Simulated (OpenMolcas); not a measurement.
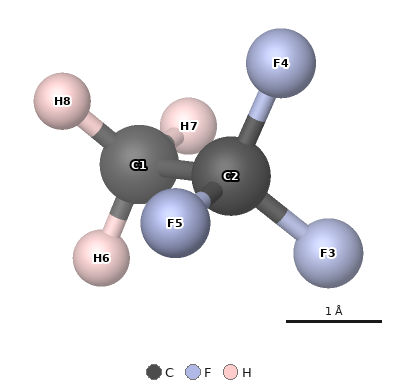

*The input geometry (ball-and-stick view, seen at a tilt; atoms are numbered from 1 in the order of the input).*

**Run report: C$_{2}$H$_{3}$F$_{3}$ (charge −1), single-point calculation (part 1 of 3)**

C$_{2}$H$_{3}$F$_{3}$, charge −1, multiplicity 2, computed with M06-L/ANO-L-VDZ, UKS (OpenMolcas 26.06).

The geometry is that of the parent species in another charge or spin state. The geometry comes from this level: PBE0-D4/def2-TZVP.

## Input
```
&GATEWAY
Coord
geom.xyz
Basis
ANO-L-VDZ
Group
NoSym
&SEWARD
GridInput
Grid=Coarse
End of Grid
&SCF
UHF
Charge
-1
Spin
2
KSDFT
M06L
PrOrbitals
1 1
```

## File geom.xyz
```
8

C     -0.615400    -0.141500     0.471500
C      0.557600     0.109900    -0.423700
F      1.692800    -0.382000     0.093900
F      0.395200    -0.458200    -1.627700
F      0.754200     1.420300    -0.629900
H     -0.441600     0.335800     1.434900
H     -0.738000    -1.214600     0.611200
H     -1.512600     0.273100     0.014000
```

Run as:
```bash
export MOLCAS_MEM=1860
pymolcas job.input > job.log
```

## Log
```
--- Start Module: gateway ---

                                              &GATEWAY

                       available to each process: 1.9 GB of memory, 1 thread

++    Symmetry information:
      ---------------------

                    Character Table for C1

                             E
                    a        1  x, y, xy, Rz, z, xz, Ry, yz, Rx, I
--

++    Basis set information:
      ----------------------

      Basis set label: C.ANO-L...3S2P.

      Electronic valence basis set:
      ------------------
      Associated Effective Charge   6.000000 au
      Associated Actual Charge      6.000000 au
      Nuclear Model: Point charge

      Shell  nPrim  nBasis  Cartesian Spherical Contaminant
         s      14       3        X
         p       9       2        X

      Basis set label: F.ANO-L...3S2P.

      Electronic valence basis set:
      ------------------
      Associated Effective Charge   9.000000 au
      Associated Actual Charge      9.000000 au
      Nuclear Model: Point charge

      Shell  nPrim  nBasis  Cartesian Spherical Contaminant
         s      14       3        X
         p       9       2        X

      Basis set label: H.ANO-L...2S.

      Electronic valence basis set:
      ------------------
      Associated Effective Charge   1.000000 au
      Associated Actual Charge      1.000000 au
      Nuclear Model: Point charge

      Shell  nPrim  nBasis  Cartesian Spherical Contaminant
         s       8       2        X
--

++    Molecular structure info:
      -------------------------

                    ************************************************
                    **** Cartesian Coordinates / bohr, angstrom ****
                    ************************************************

     Center  Label                x              y              z                     x              y              z
        1      C1              -1.162937      -0.267396       0.891006             -0.615400      -0.141500       0.471500
        2      C2               1.053711       0.207681      -0.800677              0.557600       0.109900      -0.423700
        3      F3               3.198928      -0.721875       0.177445              1.692800      -0.382000       0.093900
        4      F4               0.746820      -0.865873      -3.075907              0.395200      -0.458200      -1.627700
        5      F5               1.425231       2.683978      -1.190338              0.754200       1.420300      -0.629900
        6      H6              -0.834503       0.634570       2.711568             -0.441600       0.335800       1.434900
        7      H7              -1.394618      -2.295261       1.155001             -0.738000      -1.214600       0.611200
        8      H8              -2.858400       0.516084       0.026456             -1.512600       0.273100       0.014000

                    ***************************************
                    *    InterNuclear Distances / bohr    *
                    ***************************************

               1 C1            2 C2            3 F3            4 F4            5 F5            6 H6
    1 C1       0.000000
    2 C2       2.828608        0.000000
    3 F3       4.443151        2.534315        0.000000
    4 F4       4.443168        2.534437        4.076503        0.000000
    5 F5       4.443110        2.534149        4.076355        4.076402        0.000000
    6 H6       2.058120        4.010418        4.952806        6.184398        4.952913        0.000000
    7 H7       2.058059        4.010450        4.952961        4.952725        6.184253        3.364601
    8 H8       2.058125        4.010471        6.184381        4.952986        4.952762        3.364524

               7 H7            8 H8
    7 H7       0.000000
    8 H8       3.364511        0.000000

                    *******************************************
                    *    InterNuclear Distances / angstrom    *
                    *******************************************

               1 C1            2 C2            3 F3            4 F4            5 F5            6 H6
    1 C1       0.000000
    2 C2       1.496835        0.000000
    3 F3       2.351214        1.341102        0.000000
    4 F4       2.351223        1.341166        2.157192        0.000000
    5 F5       2.351192        1.341014        2.157114        2.157139        0.000000
    6 H6       1.089110        2.122222        2.620912        3.272643        2.620969        0.000000
    7 H7       1.089078        2.122239        2.620994        2.620869        3.272566        1.780470
    8 H8       1.089113        2.122250        3.272633        2.621007        2.620889        1.780429

               7 H7            8 H8
    7 H7       0.000000
    8 H8       1.780423        0.000000

                    **************************************
                    *    Valence Bond Angles / degree    *
                    **************************************
                          Atom centers                 Phi
                      2 C2       1 C1       6 H6       109.29
                      2 C2       1 C1       7 H7       109.29
                      2 C2       1 C1       8 H8       109.29
                      6 H6       1 C1       7 H7       109.65
                      6 H6       1 C1       8 H8       109.65
                      7 H7       1 C1       8 H8       109.65
                      1 C1       2 C2       3 F3       111.77
                      1 C1       2 C2       4 F4       111.77
                      1 C1       2 C2       5 F5       111.78
                      3 F3       2 C2       4 F4       107.07
                      3 F3       2 C2       5 F5       107.08
                      4 F4       2 C2       5 F5       107.08

           ***************************************************************
           *              Valence Dihedral Angles / degree               *
           ***************************************************************
                    Atom centers                       Phi1     Phi2     Theta
           3 F3       2 C2       1 C1       6 H6        111.77   109.29    60.00
           3 F3       2 C2       1 C1       7 H7        111.77   109.29   -60.01
           3 F3       2 C2       1 C1       8 H8        111.77   109.29   179.99
           4 F4       2 C2       1 C1       6 H6        111.77   109.29   179.99
           4 F4       2 C2       1 C1       7 H7        111.77   109.29    59.99
           4 F4       2 C2       1 C1       8 H8        111.77   109.29   -60.01
           5 F5       2 C2       1 C1       6 H6        111.78   109.29   -60.01
           5 F5       2 C2       1 C1       7 H7        111.78   109.29   179.99
           5 F5       2 C2       1 C1       8 H8        111.78   109.29    59.99
--

            Nuclear Potential Energy            202.11639294 au

--- Stop Module: gateway /rc=_RC_ALL_IS_WELL_ ---

--- Start Module: seward ---

                                              &SEWARD

                       available to each process: 1.9 GB of memory, 1 thread

               SEWARD will generate:
                  Multipole Moment integrals up to order  2
                  Kinetic Energy integrals
                  Nuclear Attraction integrals (point charge)
                  One-Electron Hamiltonian integrals
                  Velocity integrals
                  Orbital angular momentum around (  1.1379   0.2256  -0.8650 )
                  Velocity quadrupole around (  1.1379   0.2256  -0.8650 )
                  Two-Electron Repulsion integrals

                   Integrals are discarded if absolute value <: 1.00E-14
                   Integral cutoff threshold is set to       <: 1.00E-16

            Nuclear Potential Energy            202.11639294 au

      Basis set specifications :
      Symmetry species         a
      Basis functions           51

--- Stop Module: seward /rc=_RC_ALL_IS_WELL_ ---
--- Module seward spent 2 seconds ---

--- Start Module: scf ---

                                                &SCF

                       available to each process: 1.9 GB of memory, 1 thread

++    Input section:
      --------------

      Header of the integral files:

      Cartesian coordinates in angstrom:
      -----------------------------------------------------
      No.  Label        X            Y            Z
      -----------------------------------------------------
       1   C1        -0.61540000  -0.14150000   0.47150000
       2   C2         0.55760000   0.10990000  -0.42370000
       3   F3         1.69280000  -0.38200000   0.09390000
       4   F4         0.39520000  -0.45820000  -1.62770000
       5   F5         0.75420000   1.42030000  -0.62990000
       6   H6        -0.44160000   0.33580000   1.43490000
       7   H7        -0.73800000  -1.21460000   0.61120000
       8   H8        -1.51260000   0.27310000   0.01400000
      -----------------------------------------------------
      Nuclear repulsion energy =  202.11639294
--

++    Orbital specifications:
      -----------------------

      Symmetry species               1
                                     a
      Frozen orbitals                0
      Start temperature = 0.500
      End temperature   = 0.010
      Temperature Factor= 0.460
      Deleted orbitals               0
      Total number of orbitals      51
      Number of basis functions     51
--

      Molecular charge                          -1.000

      Numerical integration parameters
      --------------------------------
      Radial quadrature type:                         MHL
      Size of radial grid:                            35
      Lebedev angular grid:                           17
      Angular grid pruned with the crowding factor:  9.00E-01
                                 and fading factor:  3.00E+00
      Screening threshold for integral computation:   1.00E-11
      Radial quadrature accuracy:                     1.00E-25
      Maximum batch size:                             128
      AO values are stored on disk
      The same grid will be used for all iterations.

      DFT functional specifications
      -----------------------------
      Using Libxc version: 6.2.2
      Please cite the following reference:
      S. Lehtola, C. Steigemann, M. J.T. Oliveira, and M. A.L. Marques.,  SoftwareX 7, 1–5 (2018) doi:10.1016/j.softx.2017.11.002

      * Minnesota M06-L exchange functional
      * Minnesota M06-L correlation functional
        - Y. Zhao and D. G. Truhlar.,  Theor. Chem. Acc. 120, 215 (2008) doi:10.1007/s00214-007-0310-x

++    Optimization specifications:
      ----------------------------

      SCF Algorithm: Conventional USCF
      D(i)-D(i-1) density differences are used
      Number of density matrices in core                 5
      Maximum number of NDDO SCF iterations            400
      Maximum number of HF SCF iterations              400
      Threshold for SCF energy change             1.00E-09
      Threshold for density matrix                1.00E-04
      Threshold for Fock matrix                   1.50E-04
      Threshold for linear dependence             1.00E-09
      Threshold at which DIIS is turned on        1.50E-01
      Maximum depth in the DIIS procedure                5
      Maximum depth in the BFGS Hessian update          30
      Threshold at which QNR/C2DIIS is turned on  7.50E-02
      Threshold for Norm(delta) (QNR/C2DIIS)      1.00E-03
      All orbitals punched on: UHFORB
--

      Input vectors read from INPORB
      Orbital file label: *Guess orbitals

++ Convergence information
                               UHF M06L       iterations: Energy and convergence statistics

Iter     Tot. M06L       One-elec.       Two-elec.     Energy      Max Dij or  Max Fij      DNorm      TNorm      AccCon     Time
         Energy          Energy          Energy        Change      Delta Norm                                                in Sec.
   1  -371.509249496  -967.747335687   394.121693251   0.00E+00    4.46E-01*   5.12E-01*    1.34E+01   1.30E+02   None         0.
   2  -369.875281826  -971.164814804   399.173140039   1.63E+00*   2.43E-01*   3.45E-01*    1.68E+01   1.29E+02   EDIIS        0.
   3  -376.303729603  -965.337580378   386.917457835  -6.43E+00*   3.96E-01*   3.00E-01*    8.21E+00   1.28E+02   EDIIS        0.
   4  -375.113127799  -993.027553557   415.798032818   1.19E+00*   9.05E-02*   1.45E-01*    1.25E+01   1.32E+02   EDIIS        0.
   5  -377.401498494  -973.001909091   393.484017657  -2.29E+00*   1.31E-01*   5.10E-02*    9.18E+00   1.29E+02   EDIIS        0.
   6  -377.401287352  -973.404770320   393.887090028   2.11E-04*   3.10E-02*   3.14E-02*    2.25E+00   1.29E+02   EDIIS        0.
   7  -377.439574312  -973.847959681   394.291992429  -3.83E-02*   4.29E-02*   1.95E-02*    1.45E+00   1.29E+02   EDIIS        0.
   8  -377.435074501  -972.705593785   393.154126345   4.50E-03*   1.41E-02*   3.16E-02*    4.93E-01   1.29E+02   EDIIS        0.

       Fermi aufbau procedure completed!
      nOcc(alpha)=   22
      nOcc(beta) =   21

   9  -377.443072784  -973.336188852   393.776723128  -8.00E-03*   1.05E-02*   7.99E-02*    1.99E-01   1.29E+02   c2DIIS       0.
  10  -377.443070425  -973.446405390   393.886942025   2.36E-06*   4.08E-02*   3.61E-03*    1.55E-01   1.29E+02   QNRc2DIIS    0.
  11  -377.443215080  -973.406418416   393.846810397  -1.45E-04*   1.44E-02*   2.52E-03*    1.64E-01   1.29E+02   QNRc2DIIS    0.
  12  -377.443225937  -973.453550335   393.893931458  -1.09E-05*   1.12E-02*   4.56E-03*    5.84E-02   1.29E+02   QNRc2DIIS    0.
  13  -377.443272347  -973.443895948   393.884230662  -4.64E-05*   9.79E-04    3.58E-03*    4.69E-02   1.29E+02   QNRc2DIIS    0.
  14  -377.443280032  -973.443545056   393.883872084  -7.68E-06*   2.48E-03*   3.66E-03*    3.79E-03   1.29E+02   QNRc2DIIS    0.
  15  -377.443277661  -973.434780703   393.875110103   2.37E-06*   1.85E-02*   2.55E-03*    7.97E-03   1.29E+02   QNRc2DIIS    0.
  16  -377.443240943  -973.389077878   393.829443995   3.67E-05*   9.05E-03*   2.61E-03*    6.71E-02   1.29E+02   QNRc2DIIS    0.
  17  -377.443258806  -973.426344239   393.866692492  -1.79E-05*   2.77E-02*   2.08E-03*    3.08E-02   1.29E+02   QNRc2DIIS    0.
  18  -377.443232966  -973.504301897   393.944675992   2.58E-05*   1.87E-02*   2.53E-03*    9.94E-02   1.29E+02   QNRc2DIIS    0.
  19  -377.443214900  -973.535001025   393.975393186   1.81E-05*   2.62E-02*   7.09E-03*    7.14E-02   1.29E+02   QNRc2DIIS    0.
  20  -377.443253908  -973.456352767   393.896705919  -3.90E-05*   6.30E-03*   3.59E-03*    1.00E-01   1.29E+02   QNRc2DIIS    0.
  21  -377.443274242  -973.442601625   393.882934443  -2.03E-05*   1.88E-02*   3.16E-03*    2.41E-02   1.29E+02   QNRc2DIIS    0.
  22  -377.443225185  -973.405377837   393.845759712   4.91E-05*   1.17E-02*   4.20E-03*    7.28E-02   1.29E+02   QNRc2DIIS    0.
  23  -377.443273819  -973.429762150   393.870095391  -4.86E-05*   2.17E-02*   3.68E-03*    4.36E-02   1.29E+02   QNRc2DIIS    0.
  24  -377.443263332  -973.462729859   393.903073587   1.05E-05*   1.96E-02*   3.93E-03*    9.18E-02   1.29E+02   QNRc2DIIS    0.
  25  -377.443288681  -973.450320032   393.890638411  -2.53E-05*   2.20E-02*   4.47E-03*    7.85E-02   1.29E+02   QNRc2DIIS    0.
  26  -377.443206956  -973.483553927   393.923954032   8.17E-05*   1.55E-02*   5.29E-03*    8.09E-02   1.29E+02   QNRc2DIIS    0.
  27  -377.443311210  -973.460379973   393.900675823  -1.04E-04*   6.08E-03*   3.04E-03*    5.64E-02   1.29E+02   QNRc2DIIS    0.
  28  -377.443336840  -973.448971918   393.889242138  -2.56E-05*   8.21E-03*   1.59E-03*    2.93E-02   1.29E+02   QNRc2DIIS    0.
  29  -377.443278511  -973.439408665   393.879737215   5.83E-05*   2.47E-02*   6.30E-03*    3.12E-02   1.29E+02   QNRc2DIIS    0.
  30  -377.443321787  -973.461568241   393.901853514  -4.33E-05*   1.50E-02*   3.99E-03*    8.03E-02   1.29E+02   QNRc2DIIS    0.
  31  -377.443370704  -973.443841111   393.884077468  -4.89E-05*   4.86E-03*   1.79E-03*    5.62E-02   1.29E+02   QNRc2DIIS    0.
  32  -377.443376713  -973.449932032   393.890162379  -6.01E-06*   6.16E-03*   1.96E-03*    2.31E-02   1.29E+02   QNRc2DIIS    0.
  33  -377.443349827  -973.453084560   393.893341793   2.69E-05*   6.44E-03*   3.61E-03*    2.87E-02   1.29E+02   QNRc2DIIS    0.
  34  -377.443343093  -973.440917777   393.881181744   6.73E-06*   9.74E-03*   1.22E-03*    3.15E-02   1.29E+02   QNRc2DIIS    0.
  35  -377.443354168  -973.445173261   393.885426153  -1.11E-05*   2.39E-02*   2.50E-03*    4.68E-02   1.29E+02   QNRc2DIIS    0.
  36  -377.443269622  -973.425219214   393.865556652   8.45E-05*   6.97E-02*   3.90E-03*    1.15E-01   1.29E+02   QNRc2DIIS    0.
  37  -377.442850873  -973.467026186   393.907782373   4.19E-04*   5.39E-02*   9.76E-03*    3.47E-01   1.29E+02   QNRc2DIIS    0.
  38  -377.443307212  -973.454141741   393.894441589  -4.56E-04*   1.56E-02*   4.74E-03*    2.64E-01   1.29E+02   QNRc2DIIS    0.
  39  -377.443363594  -973.448167134   393.888410600  -5.64E-05*   1.04E-02*   3.98E-03*    6.99E-02   1.29E+02   QNRc2DIIS    0.
  40  -377.443346765  -973.435656130   393.875916425   1.68E-05*   1.30E-02*   4.77E-03*    4.26E-02   1.29E+02   QNRc2DIIS    0.
  41  -377.443328747  -973.457852438   393.898130751   1.80E-05*   4.99E-02*   5.32E-03*    5.10E-02   1.29E+02   QNRc2DIIS    0.
  42  -377.442934799  -973.423090994   393.863763256   3.94E-04*   2.63E-02*   6.64E-03*    2.14E-01   1.29E+02   QNRc2DIIS    0.
  43  -377.443083735  -973.486260743   393.926784068  -1.49E-04*   6.26E-02*   4.40E-03*    1.07E-01   1.29E+02   QNRc2DIIS    0.
  44  -377.443000478  -973.393863704   393.834470286   8.33E-05*   4.06E-02*   5.93E-03*    2.79E-01   1.29E+02   QNRc2DIIS    0.
  45  -377.443369873  -973.468840449   393.909077636  -3.69E-04*   2.00E-02*   2.52E-03*    1.72E-01   1.29E+02   QNRc2DIIS    0.
  46  -377.443330893  -973.463132037   393.903408204   3.90E-05*   2.12E-02*   2.47E-03*    7.06E-02   1.29E+02   QNRc2DIIS    0.
  47  -377.443317128  -973.447844522   393.888134454   1.38E-05*   7.18E-03*   5.08E-03*    8.42E-02   1.29E+02   QNRc2DIIS    0.
  48  -377.443316497  -973.464682214   393.904972778   6.31E-07*   1.19E-02*   7.36E-03*    3.17E-02   1.29E+02   QNRc2DIIS    0.
  49  -377.443401932  -973.451863454   393.892068583  -8.54E-05*   5.66E-03*   1.69E-03*    6.11E-02   1.29E+02   QNRc2DIIS    0.
  50  -377.443402935  -973.464122626   393.904326751  -1.00E-06*   3.64E-03*   1.31E-03*    2.44E-02   1.29E+02   QNRc2DIIS    0.
  51  -377.443397925  -973.468293736   393.908502871   5.01E-06*   4.12E-03*   3.01E-03*    1.69E-02   1.29E+02   QNRc2DIIS    0.
  52  -377.443409683  -973.466880403   393.907077780  -1.18E-05*   3.52E-03*   2.44E-03*    1.85E-02   1.29E+02   QNRc2DIIS    0.
  53  -377.443416002  -973.457832231   393.898023290  -6.32E-06*   2.45E-03*   1.42E-03*    1.48E-02   1.29E+02   QNRc2DIIS    0.
  54  -377.443408159  -973.458449658   393.898648560   7.84E-06*   2.92E-02*   1.22E-03*    1.12E-02   1.29E+02   QNRc2DIIS    0.
  55  -377.443173039  -973.445295835   393.885729857   2.35E-04*   2.07E-02*   4.18E-03*    1.48E-01   1.29E+02   QNRc2DIIS    0.
  56  -377.443371030  -973.456743015   393.896979046  -1.98E-04*   4.50E-03*   3.89E-03*    1.02E-01   1.29E+02   QNRc2DIIS    0.
  57  -377.443401969  -973.455280121   393.895485212  -3.09E-05*   7.33E-03*   4.20E-03*    2.03E-02   1.29E+02   QNRc2DIIS    0.
```

Timing: the OpenMolcas run behind this (8 atoms in its input) took 25 s of wall time on one thread of Arm Neoverse V1. The host was shared with other jobs.
